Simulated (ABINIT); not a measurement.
Phonon calculation, with input and output: AgRh (part 1 of 2)

System: AgRh (P-6m2, 2 atoms in the cell).
Method: Kohn-Sham DFT of a periodic cell, LDA, PseudoDojo NC SR LDA v0.4.1 standard, no spin polarisation (ABINIT 10.8.3).

The structure derives from a Materials Project entry.

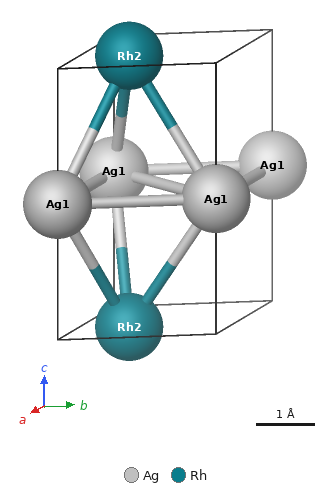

Figure 1. The input geometry (ball-and-stick view of the cell of the calculation, seen slightly off an axis; atoms are numbered from 1 in the order of the input). An atom can appear more than once, as a periodic image.

## Results in brief

| quantity | value |
| --- | --- |
| outcome | converged |
| space group (tolerance 0.01 Å) | P-6m2 (187) |
| electrons treated | 36 |
| free energy | −7409.1981 eV |
| gap on the k-point mesh | none (metallic) |
| pressure | −16.19 GPa |
| largest force (length of the vector) | under 0.001 eV/Å |
| hardware | 4 threads of Arm Neoverse V2, 24 GiB of memory available, shared host |

Points of doubt noted for this run: cutoff too low for stress. The cell is under a tension of 16.2 GPa at this level, so it is not at its equilibrium volume.

## Input
```
# Datasets
ndtset 2

# Pseudopotentials
pp_dirpath "./"
pseudos "Ag.upf, Rh.upf"

# Structure
acell 3*1.0
rprim
     5.2488809846     0.0000000000     0.0000000000
    -2.6244404923     4.5456642742     0.0000000000
     0.0000000000     0.0000000000     9.0869408223
ntypat 2
znucl 47 45
natom 2
typat 1 2
xred
            0.0            0.0            1/2
            2/3            1/3            0.0

# Plane-wave basis
ecut 40.0

# k points
ngkpt 12 12 8
nshiftk 1
shiftk 0.0 0.0 0.0

# Exchange and correlation
ixc 7

# Bands and occupations
nband 26
occopt 6
tsmear 0.00499791

# SCF cycle
nstep 80

# Output
prteig 0
prtebands 0
prtwf 0
prtden 0
prtpot 0

# Dataset 1: ground state
kptopt1 1
tolvrs1 1.0e-15
prtwf1 1
tolwfr1 1.0e-14
nbdbuf1 4
nline1 6

# Dataset 2: response at q = 0 to atomic displacements
rfphon2 1
rfatpol2 1 2
rfdir2 1 1 1
getwfk2 1
kptopt2 2
nqpt2 1
qpt2 0.0 0.0 0.0
tolvrs2 1.0e-8
```

## File mrgddb.in
```
merged_DDB
AgRh
2
runo_DS1_DDB
runo_DS2_DDB
```

## File anaddb.abi
```
ddb_filepath "merged_DDB"
output_file "anaddb.abo"
outdata_prefix "ana"
asr 1
chneut 0
dipdip 0
dieflag 0
enunit 0
eivec 1
nph1l 1
qph1l 0.0 0.0 0.0 1.0
```

Command:
```bash
mpirun --bind-to none -np 4 abinit run.abi > log 2>&1
mrgddb < mrgddb.in > mrgddb.log 2>&1
anaddb anaddb.abi > anaddb.log 2>&1
```

## Output
```
.Version 10.8.3 of ABINIT
 DATASET    1 : space group P-6 m 2 (#187); Bravais hP (primitive hexag.)
================================================================================
 Values of the parameters that define the memory need for DATASET  1.
     intxc =       0    ionmov =       0      iscf =       7    lmnmax =       6
     lnmax =       6     mgfft =      54  mpssoang =       3    mqgrid =    3001
     natom =       2  nloc_mem =       1    nspden =       1   nspinor =       1
    nsppol =       1      nsym =      12    n1xccc =    2501    ntypat =       2
    occopt =       6   xclevel =       1
       mpw =        2650          nfft =       48600          nkpt =          95
================================================================================
================================================================================

 DATASET    2 : space group P-6 m 2 (#187); Bravais hP (primitive hexag.)
================================================================================
 Values of the parameters that define the memory need for DATASET  2 (RF).
     intxc =       0      iscf =       7    lmnmax =       6     lnmax =       6
     mgfft =      54  mpssoang =       3    mqgrid =    3001     natom =       2
  nloc_mem =       1    nspden =       1   nspinor =       1    nsppol =       1
      nsym =      12    n1xccc =    2501    ntypat =       2    occopt =       6
   xclevel =       1
      nfft =       48600          nkpt =         580
================================================================================
================================================================================

--------------------------------------------------------------------------------
------------- Echo of variables that govern the present computation ------------
--------------------------------------------------------------------------------
 -outvars: echo values of preprocessed input variables --------
            acell      1.0000000000E+00  1.0000000000E+00  1.0000000000E+00 Bohr
              amu      1.07868200E+02  1.02905500E+02
             ecut      4.00000000E+01 Hartree
           getwfk1          0
           getwfk2          1
                       outvar_i_n : Printing only first  50 k-points.
              ixc           7
           jdtset        1    2
                       outvar_i_n : Printing only first  50 k-points.
           kptopt1          1
           kptopt2          2
         kptrlatt       12    0    0      0   12    0      0    0    8
          kptrlen      6.29865718E+01
            natom           2
            nband1         26
            nband2         26
           nbdbuf1          4
           nbdbuf2          2
           ndtset           2
            ngfft          30      30      54
             nkpt1         95
             nkpt2        580
            nline1          6
            nline2          4
             nqpt1          0
             nqpt2          1
            nstep          80
             nsym          12
           ntypat           2
                       prtocc : prtvol=0, do not print more k-points.
                       prtocc : prtvol=0, do not print more k-points.
           occopt           6
        optdriver1          0
        optdriver2          1
           prtden           0
        prtebands           0
           prteig           0
            prtwf1          1
            prtwf2          0
           rfphon1          0
           rfphon2          1
            rprim      5.2488809846E+00  0.0000000000E+00  0.0000000000E+00
                      -2.6244404923E+00  4.5456642742E+00  0.0000000000E+00
                       0.0000000000E+00  0.0000000000E+00  9.0869408223E+00
          spgroup         187
           tolvrs1     1.00000000E-15
           tolvrs2     1.00000000E-08
           tolwfr1     1.00000000E-14
           tolwfr2     0.00000000E+00
           tsmear      4.99791000E-03 Hartree
            typat      1  2
                       outvars : Printing only first  50 k-points.
           xangst      0.0000000000E+00  0.0000000000E+00  2.4043009984E+00
                       1.3887940990E+00  8.0182064690E-01  0.0000000000E+00
            xcart      0.0000000000E+00  0.0000000000E+00  4.5434704111E+00
                       2.6244404923E+00  1.5152214247E+00  0.0000000000E+00
             xred      0.0000000000E+00  0.0000000000E+00  5.0000000000E-01
                       6.6666666667E-01  3.3333333333E-01  0.0000000000E+00
            znucl       47.00000   45.00000

================================================================================

 chkinp: Checking input parameters for consistency, jdtset=   1.

 chkinp: Checking input parameters for consistency, jdtset=   2.

================================================================================
== DATASET  1 ==================================================================

--- !DatasetInfo
iteration_state: {dtset: 1, }
dimensions: {natom: 2, nkpt: 95, mband: 26, nsppol: 1, nspinor: 1, nspden: 1, mpw: 2650, }
cutoff_energies: {ecut:  40.0, pawecutdg:  -1.0, }
electrons: {nelect:   3.60000000E+01, charge:   0.00000000E+00, occopt:   6.00000000E+00, tsmear:   4.99791000E-03, }
meta: {optdriver: 0, ionmov: 0, optcell: 0, iscf: 7, paral_kgb: 0, }
...

 Exchange-correlation functional for the present dataset will be:
  LDA: Perdew-Wang 92 LSD fit to Ceperley-Alder data - ixc=7
  J.P.Perdew and Y.Wang, PRB 45, 13244 (1992)

 Real(R)+Recip(G) space primitive vectors, cartesian coordinates (Bohr,Bohr^-1):
 R(1)=  5.2488810  0.0000000  0.0000000  G(1)=  0.1905168  0.1099949  0.0000000
 R(2)= -2.6244405  4.5456643  0.0000000  G(2)=  0.0000000  0.2199898  0.0000000
 R(3)=  0.0000000  0.0000000  9.0869408  G(3)=  0.0000000  0.0000000  0.1100480
 Unit cell volume ucvol=  2.1681123E+02 bohr^3
 Angles (23,13,12)=  9.00000000E+01  9.00000000E+01  1.20000000E+02 degrees

 getcut: wavevector=  0.0000  0.0000  0.0000  ngfft=  30  30  54
         ecut(hartree)=     40.000   => boxcut(ratio)=   2.00900

--- Pseudopotential description ------------------------------------------------
- pspini: atom type   1  psp file is ./Ag.upf
  47.00000  19.00000  180309                  znucl, zion, pspdat
12 -1012 2 -1 1484                            pspcod,pspxc,lmax,lloc,mmax
     nproj     2     2     2

- pspini: atom type   2  psp file is ./Rh.upf
  45.00000  17.00000  180309                  znucl, zion, pspdat
12 -1012 2 -1 1530                            pspcod,pspxc,lmax,lloc,mmax
     nproj     2     2     2

   1.77640831E+03                                ecore*ucvol(ha*bohr**3)
--------------------------------------------------------------------------------

================================================================================

--- !BeginCycle
iteration_state: {dtset: 1, }
solver: {iscf: 7, nstep: 80, nline: 6, wfoptalg: 0, }
tolerances: {tolwfr: 1.00E-14, tolvrs: 1.00E-15, }
...

     iter   Etot(hartree)      deltaE(h)  residm     vres2
 ETOT  1  -272.12718313039    -2.721E+02 1.183E-01 3.667E+02
 ETOT  2  -272.19928877464    -7.211E-02 3.629E-05 3.181E+02
 ETOT  3  -272.28266923430    -8.338E-02 1.528E-03 1.297E+00
 ETOT  4  -272.28212201143     5.472E-04 1.874E-05 7.799E+00
 ETOT  5  -272.28299063745    -8.686E-04 6.545E-06 1.568E-01
 ETOT  6  -272.28300717362    -1.654E-05 2.507E-07 4.717E-03
 ETOT  7  -272.28300810383    -9.302E-07 2.661E-08 3.397E-05
 ETOT  8  -272.28300810728    -3.450E-09 1.307E-10 6.688E-06
 ETOT  9  -272.28300810797    -6.951E-10 1.087E-11 2.871E-08
 ETOT 10  -272.28300810798    -7.219E-12 1.028E-13 4.934E-10
 ETOT 11  -272.28300810798    -3.070E-12 6.568E-15 1.292E-12
 ETOT 12  -272.28300810798     4.945E-12 6.700E-15 4.230E-13
 ETOT 13  -272.28300810798    -2.956E-12 6.679E-15 2.074E-14
 ETOT 14  -272.28300810798     2.046E-12 6.683E-15 5.640E-17

 At SCF step   14  max residual=  6.68E-15 < tolwfr=  1.00E-14 AND vres2   =  5.64E-17 < tolvrs=  1.00E-15 =>converged.

 Cartesian components of stress tensor (hartree/bohr^3)
  sigma(1 1)=  5.65684259E-04  sigma(3 2)=  0.00000000E+00
  sigma(2 2)=  5.65684258E-04  sigma(3 1)=  0.00000000E+00
  sigma(3 3)=  5.19488640E-04  sigma(2 1)=  0.00000000E+00

--- !ResultsGS
iteration_state: {dtset: 1, }
comment   : Summary of ground state results
lattice_vectors:
- [  5.2488810,   0.0000000,   0.0000000, ]
- [ -2.6244405,   4.5456643,   0.0000000, ]
- [  0.0000000,   0.0000000,   9.0869408, ]
lattice_lengths: [   5.24888,    5.24888,    9.08694, ]
lattice_angles: [ 90.000,  90.000, 120.000, ] # degrees, (23, 13, 12)
lattice_volume:   2.1681123E+02
convergence: {deltae:  2.046E-12, res2:  5.640E-17, residm:  6.683E-15, diffor: null, }
etotal    :  -2.72283008E+02
entropy   :   0.00000000E+00
fermie    :   4.30977759E-01
cartesian_stress_tensor: # hartree/bohr^3
- [  5.65684259E-04,   0.00000000E+00,   0.00000000E+00, ]
- [  0.00000000E+00,   5.65684258E-04,   0.00000000E+00, ]
- [  0.00000000E+00,   0.00000000E+00,   5.19488640E-04, ]
pressure_GPa:  -1.6190E+01
xred      :
- [  0.0000E+00,   0.0000E+00,   5.0000E-01, Ag]
- [  6.6667E-01,   3.3333E-01,   0.0000E+00, Rh]
cartesian_forces: # hartree/bohr
- [ -0.00000000E+00,  -0.00000000E+00,  -0.00000000E+00, ]
- [ -0.00000000E+00,  -0.00000000E+00,  -0.00000000E+00, ]
force_length_stats: {min:   0.00000000E+00, max:   0.00000000E+00, mean:   0.00000000E+00, }
...

 Integrated electronic density in atomic spheres:
 ------------------------------------------------
 Atom  Sphere_radius  Integrated_density
    1        2.00000         16.29702572
    2        2.00000         13.99648495
================================================================================

 ----iterations are completed or convergence reached----

 Mean square residual over all n,k,spin=   62.929E-17; max=  66.831E-16
 reduced coordinates (array xred) for    2 atoms
       0.000000000000      0.000000000000      0.500000000000
       0.666666666667      0.333333333333      0.000000000000
 rms dE/dt=  0.0000E+00; max dE/dt=  0.0000E+00; dE/dt below (all hartree)
    1       0.000000000000      0.000000000000      0.000000000000
    2       0.000000000000      0.000000000000      0.000000000000

 cartesian coordinates (angstrom) at end:
    1      0.00000000000000     0.00000000000000     2.40430099836156
    2      1.38879409895404     0.80182064689689     0.00000000000000

 cartesian forces (hartree/bohr) at end:
    1     -0.00000000000000    -0.00000000000000    -0.00000000000000
    2     -0.00000000000000    -0.00000000000000    -0.00000000000000
 frms,max,avg= 0.0000000E+00 0.0000000E+00   0.000E+00  0.000E+00  0.000E+00 h/b

 cartesian forces (eV/Angstrom) at end:
    1     -0.00000000000000    -0.00000000000000    -0.00000000000000
    2     -0.00000000000000    -0.00000000000000    -0.00000000000000
 frms,max,avg= 0.0000000E+00 0.0000000E+00   0.000E+00  0.000E+00  0.000E+00 e/A
 length scales=  1.000000000000  1.000000000000  1.000000000000 bohr
              =  0.529177210544  0.529177210544  0.529177210544 angstroms
 Fermi (or HOMO) energy (hartree) =   0.43098   Average Vxc (hartree)=  -0.49978
 Eigenvalues (hartree) for nkpt=  95  k points:
 kpt#   1, nband= 26, wtk=  0.00087, kpt=  0.0000  0.0000  0.0000 (reduced coord)
  -2.92654   -2.42917   -1.58653   -1.58353   -1.58353   -1.24719   -1.24719   -1.24227
   0.16190    0.21775    0.27458    0.27458    0.30948    0.31813    0.31813    0.35975
   0.35975    0.43374    0.43465    0.43465    0.62225    1.04468    1.06535    1.12480
   1.20687    1.20687
      occupation numbers for kpt#   1
   2.00000    2.00000    2.00000    2.00000    2.00000    2.00000    2.00000    2.00000
   2.00000    2.00000    2.00000    2.00000    2.00000    2.00000    2.00000    2.00000
   2.00000    0.20502    0.05726    0.05726    0.00000    0.00000    0.00000    0.00000
   0.00000    0.00000
 prteigrs : prtvol=0 or 1, do not print more k-points.

--- !EnergyTerms
iteration_state     : {dtset: 1, }
comment             : Components of total free energy in Hartree
kinetic             :  9.15634669946956E+01
hartree             :  5.58751817937221E+01
xc                  : -4.18190790601216E+01
Ewald energy        : -1.96360269616201E+02
psp_core            :  8.19334069163988E+00
local_psp           : -1.94248406593846E+02
non_local_psp       :  4.51284286181493E+00
internal            : -2.72282922928296E+02
'-kT*entropy'       : -8.51796812533234E-05
total_energy        : -2.72283008107977E+02
total_energy_eV     : -7.40919810184374E+03
band_energy         : -2.14111881049366E+01
...

 Cartesian components of stress tensor (hartree/bohr^3)
  sigma(1 1)=  5.65684259E-04  sigma(3 2)=  0.00000000E+00
  sigma(2 2)=  5.65684258E-04  sigma(3 1)=  0.00000000E+00
  sigma(3 3)=  5.19488640E-04  sigma(2 1)=  0.00000000E+00

-Cartesian components of stress tensor (GPa)         [Pressure= -1.6190E+01 GPa]
- sigma(1 1)=  1.66430055E+01  sigma(3 2)=  0.00000000E+00
- sigma(2 2)=  1.66430055E+01  sigma(3 1)=  0.00000000E+00
- sigma(3 3)=  1.52838835E+01  sigma(2 1)=  0.00000000E+00
```
